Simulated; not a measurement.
# Zr6Al2Fe: one candidate structure

Aim: relax Zr6Al2Fe from this start, structure reported for this formula (P-62m, No. 189), and see where it ends.

Computed with an electronic-structure code (DFT PBE, scalar-relativistic, plane waves, PAW, unless a step's input says otherwise).

## Step 1: The structure to begin with

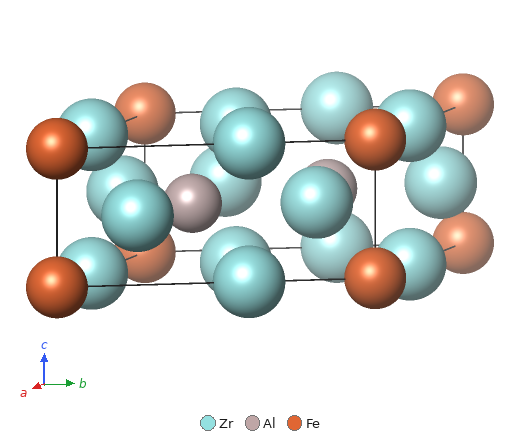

Start, viewed slightly off an axis; zirconium light teal, aluminium light grey, iron orange. Atoms on the faces are drawn again on the opposite ones.

Structure file:

```cif
data_structure
_symmetry_space_group_name_H-M 'P 1'
_symmetry_Int_Tables_number 1
_cell_length_a 7.9207
_cell_length_b 7.9207
_cell_length_c 3.3603
_cell_angle_alpha 90.000
_cell_angle_beta 90.000
_cell_angle_gamma 120.000
_cell_volume 182.57
loop_
_atom_site_label
_atom_site_type_symbol
_atom_site_fract_x
_atom_site_fract_y
_atom_site_fract_z
_atom_site_occupancy
Zr1 Zr 0.25310 0.00000 0.50000 1
Zr2 Zr 0.74690 0.74690 0.50000 1
Zr3 Zr 0.00000 0.25310 0.50000 1
Zr4 Zr 0.60350 0.00000 0.00000 1
Zr5 Zr 0.39650 0.39650 0.00000 1
Zr6 Zr 0.00000 0.60350 0.00000 1
Al1 Al 0.33333 0.66667 0.50000 1
Al2 Al 0.66667 0.33333 0.50000 1
Fe1 Fe 0.00000 0.00000 0.00000 1
```

## Step 2: A first look at the start

Input file input.yaml:

```yaml
crystal:
  lattice:
    - [7.920701119, 0.0, 0.0]
    - [-3.9603505595, 6.8595283848, 0.0]
    - [0.0, 0.0, 3.3603]
  atoms:
    - { symbol: Zr, position: [0.2531, 0.0, 0.5] }
    - { symbol: Zr, position: [0.7469, 0.7469, 0.5] }
    - { symbol: Zr, position: [0.0, 0.2531, 0.5] }
    - { symbol: Zr, position: [0.6035, 0.0, 0.0] }
    - { symbol: Zr, position: [0.3965, 0.3965, 0.0] }
    - { symbol: Zr, position: [0.0, 0.6035, 0.0] }
    - { symbol: Al, position: [0.3333333333, 0.6666666667, 0.5] }
    - { symbol: Al, position: [0.6666666667, 0.3333333333, 0.5] }
    - { symbol: Fe, position: [0.0, 0.0, 0.0], spin: 4.0 }
basis:
  ecutwfc: 420
kpoints:
  mp_grid: { grid: [3, 3, 6] }
hamiltonian:
  xc: pbe
scf:
  occupations: { method: gaussian, width: 0.1 }
  lower_state_search: "off"
output:
  forces: true
  stress: true
  eigenvalues: true
  populations: true
magnetization:
  spin_polarized: true
```

Launch:

```bash
$ dft run input.yaml --threads 1 --pin off --max-ram 2560MiB --backend cpu --events-out ev --progress --plain --runs-dir out
```

The program printed, shortened:

```text
[...]
SCF converged after 27 iterations
Magnetization: -0.0001 μB (46.9999 up, 47.0001 down)
Absolute magnetization: 0.0004 μB (∫|ρ↑−ρ↓|, with the PAW one-centre terms)
Spin contamination: 0.0000 ħ² per cell (⟨S²⟩ above its minimum at these occupations)
[...]
Free energy (F): -30661.198540 eV
[...]
E sigma→0 (E₀):  -30661.158509 eV
Entropy (-TS):   -0.080064 eV (-8.896 meV/atom)
Fermi energy:    12.932321 eV
[...]
--- Forces (eV/Å), atoms counted from 1 ---
  atom   1  Zr    -0.35598603    -0.00000000     0.00000000
  atom   2  Zr     0.17799301     0.30829294    -0.00000000
  atom   3  Zr     0.17799301    -0.30829294    -0.00000000
[...]
  atom   7  Al    -0.00000000     0.00000000     0.00000000
  atom   8  Al    -0.00000000     0.00000000     0.00000000
[...]
--- Stress (GPa, compression-positive) ---
       -0.199122      -0.000000       0.000000
       -0.000000      -0.199122       0.000000
        0.000000       0.000000      -1.213428
  P = ⅓ Tr σ = -0.5372 GPa (-5.372 kbar)
--- Band table (eV; the first three rows and the last of 24) ---
[...]
--- Löwdin populations: 9 sites ---
  site symbol       q [e]    m [muB]
     0     Zr     11.7906     0.0000
     1     Zr     11.7906     0.0000
     2     Zr     11.7906     0.0000
     3     Zr     11.7114     0.0000
     4     Zr     11.7114     0.0000
     5     Zr     11.7114     0.0000
     6     Al      3.5396     0.0000
     7     Al      3.5396     0.0000
     8     Fe     15.8390    -0.0003
  spilling = 0.006127 (of n_electrons = 94.000000)
```

Run time: 62 s. Hardware: 1 thread of Intel Xeon Platinum 8259CL at 2.50GHz (Skylake/Cascade Lake), shared host; peak memory 0.6 GiB.

By site:

```
atom  Löwdin electrons
 Zr1             11.79
 Zr2             11.79
 Zr3             11.79
 Zr4             11.71
 Zr5             11.71
 Zr6             11.71
 Al7              3.54
 Al8              3.54
 Fe9             15.84
```

The Löwdin counts miss 0.58 of the 94 electrons, which the atomic orbitals do not span, so they are no charges.

From the probe: pressure -0.5 GPa, largest force 0.36 eV/Å, gap on this mesh none (metal). The gap decides the next run's mesh: 6×6×12 points.

(Part 1 of 3 ends here.)
